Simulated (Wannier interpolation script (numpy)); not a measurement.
# Spin Hall conductivity of Ag as the cell is strained

Ag, cubic, space group Im3̄m (No. 229); a = 3.311 Å. The sum runs over 108 × 108 × 108 k-points of a Wannier model, built from a PBE run with spin–orbit coupling in the unnamed code on 6 × 6 × 6 points, with Fermi occupations at 300 K. In σ^z_xy the upper letter is the direction of the spin, the lower ones those of current and field. The unit, (ħ/e) S/cm, gives half the numbers of ħ/2e. The other runs scale all edges of this cell.

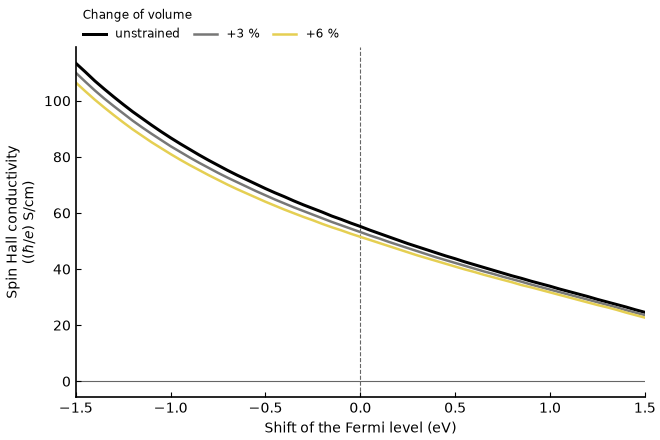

| change of volume | cell volume (Å³) | spin Hall conductivity σ^z_xy at the Fermi level ((ħ/e) S/cm) |
| --- | --- | --- |
| unstrained | 18.15 | 55 |
| +3 % | 18.70 | 53 |
| +6 % | 19.24 | 52 |

At the Fermi level the spin Hall conductivity σ^z_xy stays within 52 to 55 (ħ/e) S/cm over the series. Each curve has its own Fermi level as zero. The sum holds the intrinsic contribution only, without scattering. Ag normally takes another structure (Fm3̄m).

The underlying crystal structure is not the ambient form of Ag, or its cell was measured under non-ambient conditions.

Unless a measurement is named, the values are calculated.

Measured cost of the runs behind these results (Wannier interpolation script, sums over meshes up to 108×108×108, PBE, spin-orbit, Ag, 1 atom, k-mesh 6×6×6, cutoff 420 eV): 3 runs, 32 to 37 s each, on 2 threads of Arm Neoverse V1, shared host.

Each time is that of one step. Some steps read the files of earlier runs, which need not all be listed here.
